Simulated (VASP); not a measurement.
# Electronic density of states of TiC

TiC (space group Fm3̄m, No. 225), a = 4.295 Å. Calculated in VASP with the PBEsol functional (a plane-wave cutoff of 520 eV and 30 × 30 × 30 k-points). The cell was relaxed with PBEsol. Zero is the Fermi level.

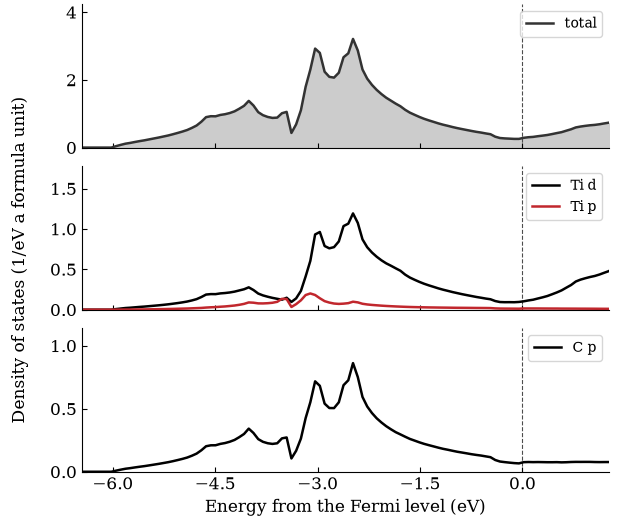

The density of states at the Fermi level is 0.28 per eV and formula unit; within 0.3 eV of it the states are a mix of Ti d (40 %) and C p (25 %). Free of electron–phonon enhancement, the electronic heat capacity that goes with it has γ = 0.66 mJ/(mol K²). The filled states reach without a break from zero down to about −6.0 eV and hold 6 electrons a formula unit. The run's other 10 electrons a formula unit lie deeper. Shares are parts of the total, and like the curves by orbital they count only what lies inside spheres round the atoms.

Run time: 4.1 min on 2 MPI ranks of AMD EPYC 7R43 (Zen 3), shared host (VASP, SCF and DOS, PBEsol, TiC, 2 atoms, k-mesh 30×30×30, cutoff 520 eV).
